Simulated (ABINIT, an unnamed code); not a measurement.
# TaAgO3 (Pm-3m): G0W0 with ABINIT, start to end, part 3 of 3

Aim: the G0W0 gap of TaAgO3 (Pm-3m) on PBEsol, step by step.

ABINIT 10.8.3.22 (patched build); PBEsol and many-body steps on it, plane waves. Known limits of the many-body steps: not at the basis limit; d shell near the gap, gap tends to lie low; no spin-orbit coupling; coarse k mesh.

So far. Step 4 (Empty states on the mesh, 2×2×2 mesh, 60 bands): On this mesh the gap is 1.588 eV. Step 5 (Screening, 2×2×2 mesh, 56 bands, screening to 98 eV): Local fields lower ε∞ by 4 %. On a Γ-centred mesh this coarse the value itself is usually too large, while a short band sum pulls it down.

### 6. Self-energy, 2×2×2 mesh, 56 bands, screening to 98 eV

The self-energy is evaluated for the states that the input lists, and the levels follow from it, in one-shot runs by the linearised quasiparticle equation.

This step: G0W0 on PBEsol, plane waves, norm-conserving pseudopotentials.

File run.abi:

```
acell 3*1.0 Angstrom
rprim 
  3.999370000000 0.000000000000 0.000000000000
  0.000000000000 3.999370000000 0.000000000000
  0.000000000000 0.000000000000 3.999370000000
ntypat 3
znucl 73 47 8
natom 5
typat 1 2 3 3 3
xred 
  0.000000000000 0.000000000000 0.000000000000
  0.500000000000 0.500000000000 0.500000000000
  0.000000000000 0.000000000000 0.500000000000
  0.000000000000 0.500000000000 0.000000000000
  0.500000000000 0.000000000000 0.000000000000
pp_dirpath "pseudos"
pseudos "Ta.upf, Ag.upf, O.upf"
ecut 37
ngkpt 2 2 2
nshiftk 1
shiftk 0 0 0
kptopt 1
chksymbreak 0
istwfk *1
occopt 1
irdwfk 1
optdriver 4
nband 56
gwcalctyp 0
ecutsigx 37
symsigma 1
nkptgw 3
kptgw 
  0.5000000000 0.5000000000 0.0000000000
  0.0000000000 0.0000000000 0.0000000000
  0.5000000000 0.0000000000 0.0000000000
bdgw 
  23 27
  23 29
  24 28
ecuteps 3.6
irdscr 1
ppmodel 1
indata_prefix "in"
outdata_prefix "out"
tmpdata_prefix "tmp"
```

On the command line:

```
$ abinit run.abi > log
```

Numbers of over 12 decimals in the logs are rounded to 6 here.

What it wrote:

```text
.Version 10.8.3.22 of ABINIT. v10.8.2 released Aug 2026.

 Symmetries : space group Pm -3 m (#221); Bravais cP (primitive cubic)
[... echo of the input left out ...]
== DATASET  1 ==================================================================
-   mpi_nproc: 1, omp_nthreads: -1 (-1 if OMP is not activated)

--- !DatasetInfo
iteration_state: {dtset: 1, }
dimensions: {natom: 5, nkpt: 4, mband: 56, nsppol: 1, nspinor: 1, nspden: 1, mpw: 4697, }
cutoff_energies: {ecut:  37.0, pawecutdg:  -1.0, }
electrons: {nelect:   5.00000000E+01, charge:   0.00000000E+00, occopt:   1.00000000E+00, tsmear:   1.00000000E-02, }

 SIGMA: Calculation of the GW corrections

 Based on a program developped by R.W. Godby, V. Olevano, G. Onida, and L. Reining.
 Incorporated in ABINIT by V. Olevano, G.-M. Rignanese, and M. Torrent.
.Using double precision arithmetic ; gwpc =  8

[... cell and pseudopotentials left out ...]
--------------------------------------------------------------------------------

 ==== K-mesh for the wavefunctions ====
 Number of points in the irreducible wedge :     4
[... list of points left out ...]
 Together with 48 symmetry operations and time-reversal symmetry
 yields     8 points in the full Brillouin Zone.

 ==== Q-mesh for screening function ====
 Number of points in the irreducible wedge :     4
[... list of points left out ...]
 Together with 48 symmetry operations and time-reversal symmetry
 yields     8 points in the full Brillouin Zone.

 vcoul_init : cutoff-mode = AUXILIARY_FUNCTION
 q-points for optical limit:   1
     1)      0.000010    0.000020    0.000030
 setmesh: FFT mesh size selected  =    45x   45x   45
          total number of points  =        91125

 Number of electrons calculated from density =   50.0000; Expected =   50.0000
 average of density, n =  0.115824
 r_s =    1.2726
 omega_plasma =   32.8288 [eV]

 === KS Band Gaps ===
  >>>> For spin  1
   Minimum direct gap =   2.1713 [eV], located at k-point      :   0.5000  0.0000  0.0000
   Fundamental gap    =   1.5877 [eV], Top of valence bands at :   0.5000  0.5000  0.0000
                                       Bottom of conduction at :   0.0000  0.0000  0.0000
 SIGMA fundamental parameters:
 PLASMON POLE MODEL  1
 number of plane-waves for SigmaX                 4697
 number of plane-waves for SigmaC and W            147
 number of plane-waves for wavefunctions          4697
 number of bands                                    56
 number of independent spin polarizations            1
 number of spinorial components                      1
 number of k-points in IBZ                           4
 number of q-points in IBZ                           4
 number of symmetry operations                      48
 number of k-points in BZ                            8
 number of q-points in BZ                            8
 number of frequencies for dSigma/dE                 9
 frequency step for dSigma/dE [eV]                0.25
 number of omega for Sigma on real axis              0
 max omega for Sigma on real axis  [eV]           0.00
 zcut for avoiding poles [eV]                     0.10

 EPSILON^-1 parameters (SCR file):
 dimension of the eps^-1 matrix on file            147
 dimension of the eps^-1 matrix used               147
 number of plane-waves for wavefunctions          4697
 number of bands                                    56
 number of q-points in IBZ                           4
 number of frequencies                               2
 number of real frequencies                          1
 number of imag frequencies                          1

 matrix elements of self-energy operator (all in [eV])

 Perturbative Calculation

--- !SelfEnergy_ee
iteration_state: {dtset: 1, }
kpoint     : [   0.500,    0.500,    0.000, ]
spin       : 1
KS_gap     :    4.691
QP_gap     :    6.356
Delta_QP_KS:    1.665
data: !SigmaeeData |
     Band     E0 <VxcDFT>   SigX SigC(E0)      Z dSigC/dE  Sig(E)    E-E0       E
       23   5.502 -23.721 -29.563   5.578   0.794  -0.260 -23.930  -0.209   5.292
       24   5.502 -23.721 -29.563   5.578   0.794  -0.260 -23.930  -0.209   5.292
       25   6.058 -21.399 -26.342   5.425   0.774  -0.292 -21.026   0.373   6.431
       26  10.749 -17.780 -11.510  -3.720   0.799  -0.252 -15.743   2.038  12.787
       27  10.749 -17.780 -11.510  -3.720   0.799  -0.252 -15.743   2.038  12.787

--- !SelfEnergy_ee
iteration_state: {dtset: 1, }
kpoint     : [   0.000,    0.000,    0.000, ]
spin       : 1
KS_gap     :    2.709
QP_gap     :    3.463
Delta_QP_KS:    0.755
data: !SigmaeeData |
     Band     E0 <VxcDFT>   SigX SigC(E0)      Z dSigC/dE  Sig(E)    E-E0       E
       23   4.936 -20.181 -25.375   5.681   0.773  -0.294 -19.804   0.376   5.313
       24   4.936 -20.181 -25.375   5.681   0.773  -0.294 -19.804   0.376   5.313
       25   4.936 -20.181 -25.375   5.681   0.773  -0.294 -19.804   0.376   5.313
       26   7.645 -11.924  -6.856  -3.711   0.834  -0.199 -10.793   1.131   8.776
       27   8.214 -15.753  -9.914  -3.717   0.824  -0.214 -14.006   1.747   9.961
       28   8.214 -15.753  -9.914  -3.717   0.824  -0.214 -14.006   1.747   9.961
       29   8.214 -15.753  -9.914  -3.717   0.824  -0.214 -14.006   1.747   9.961

--- !SelfEnergy_ee
iteration_state: {dtset: 1, }
kpoint     : [   0.500,    0.000,    0.000, ]
spin       : 1
KS_gap     :    2.171
QP_gap     :    3.950
Delta_QP_KS:    1.779
data: !SigmaeeData |
     Band     E0 <VxcDFT>   SigX SigC(E0)      Z dSigC/dE  Sig(E)    E-E0       E
       24   5.887 -22.998 -28.577   5.609   0.785  -0.274 -22.975   0.023   5.909
       25   5.887 -22.998 -28.577   5.609   0.785  -0.274 -22.975   0.023   5.909
       26   8.058 -14.934  -8.814  -3.936   0.825  -0.212 -13.132   1.802   9.860
       27  10.688 -17.776 -11.640  -3.620   0.799  -0.252 -15.766   2.010  12.698
       28  10.688 -17.776 -11.640  -3.620   0.799  -0.252 -15.766   2.010  12.698

== END DATASET(S) ==============================================================
================================================================================

 -outvars: echo values of variables after computation  --------
           etotal      0.0000000000E+00
            nband          56
             nkpt           4
          spgroup         221
 [... the other variables as echoed above ...]

 Calculation completed.
```

Numbers from this step:

- G0W0 gap on the points computed: 2.345 eV
- starting gap on the mesh: 1.588 eV
- k of the valence top: 0.5, 0.5, 0
- k of the conduction bottom: 0, 0, 0
- Z at the valence top: 0.774
- Z at the conduction bottom: 0.834
- least direct G0W0 gap on the computed points: 3.463 eV

The gap on the mesh goes from 1.59 eV to 2.34 eV, a correction of +0.76 eV.

Limits: finite bands, cutoff and mesh; d shell near the gap, gap tends to lie low; no spin-orbit coupling; coarse k mesh. v1 is the top filled band, c1 the lowest empty one. The levels before and after the correction (eV, zero at the valence-band top of each column):

|  | conduction bottom | valence top |
| --- | --- | --- |
| Kohn-Sham | 1.59 | 0.00 |
| G0W0 | 2.35 | 0.00 |

|  | level | energy (eV) |
| --- | --- | --- |
| Kohn-Sham | (0.5 0.5 0) v3-v2 | -0.556 |
| Kohn-Sham | (0.5 0.5 0) v1 | 0.000 |
| Kohn-Sham | (0.5 0.5 0) c1-c2 | 4.692 |
| Kohn-Sham | Γ v3-v1 | -1.121 |
| Kohn-Sham | Γ c1 | 1.588 |
| Kohn-Sham | Γ c2-c4 | 2.157 |
| G0W0 | (0.5 0.5 0) v3-v2 | -1.139 |
| G0W0 | (0.5 0.5 0) v1 | 0.000 |
| G0W0 | (0.5 0.5 0) c1-c2 | 6.356 |
| G0W0 | Γ v3-v1 | -1.118 |
| G0W0 | Γ c1 | 2.345 |
| G0W0 | Γ c2-c4 | 3.530 |

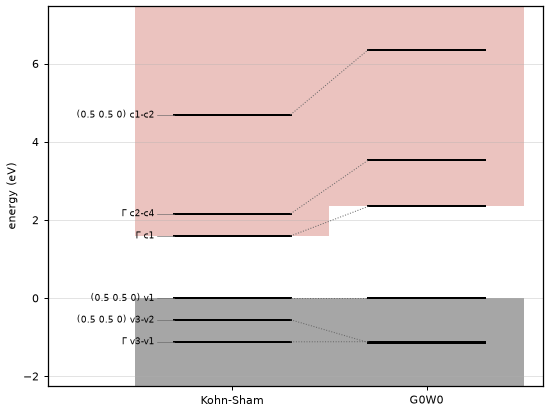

Levels before and after the correction. Shaded: valence and conduction bands.

### 8. Summary of results

- PBEsol gap: 1.59 eV, indirect
- G0W0 gap on the mesh: 2.34 eV
- GW settings: 2×2×2 mesh, 56 bands, screening to 98 eV, Godby-Needs plasmon pole
- known limits: not at the basis limit; d shell near the gap, gap tends to lie low; no spin-orbit coupling; coarse k mesh

What this shows: G0W0 moves the gap on the mesh from 1.59 eV to 2.34 eV (+0.76 eV), with Z of 0.77 and 0.83 at the edges. Local fields lower the RPA ε∞ on this mesh from 12.13 to 11.71; a Γ-centred mesh this coarse tends to raise both, most where the direct gap is narrow, while a short band sum lowers them. Only 3 of the mesh's irreducible points were corrected, so a valley elsewhere could overtake. Bands and cutoff are finite, so the gap is not at the basis limit. The miss can reach some tenths of an eV and take either sign; the mesh is an error of its own. In the G0W0 run levels were corrected at 3 k points alone, so a gap called «on the mesh» is the least over those, and an edge elsewhere would be missed. The 2×2×2 mesh is coarse for this cell, which bears on the long-range parts of exchange and screening. This is the ideal cubic cell; many perovskites, halides above all, are cubic only on average, and local tilts or off-centring can widen the gap. A d shell, filled or nearly so, lies near the gap. One-shot GW converges very slowly in bands there, not always from below, and on a semilocal start the gap tends to come out low; starts rich in exact exchange can overshoot instead. The many-body steps are scalar-relativistic: spin-orbit coupling is not in them.

[Paths, hosts, dates, memory and timing lines, banners, echoed tables and standing remarks are left out of the program output.]

[Logs are printed without paths, hosts, clocks, repeated set-up lines and the standing remarks that a program may print on its own settings, such as how far it seeks lower states.]

[Runs of the session that timed out or met a known fault of the program may be left out.]

[Hosts, paths, dates, database ids (printed as entryN), source tags and the programs' standing remarks are cut or masked in the printed files.]

[G0W0 gaps are taken among the corrected bands and points alone; a level outside them can change the order at an edge.]

[Where the unnamed code stands beside ABINIT at settings called matched, ABINIT's density can come from a denser mesh and the files from another edition; pairs whose starting gaps differed by over 0.03 eV were left out, so agreement reads better than it is.]
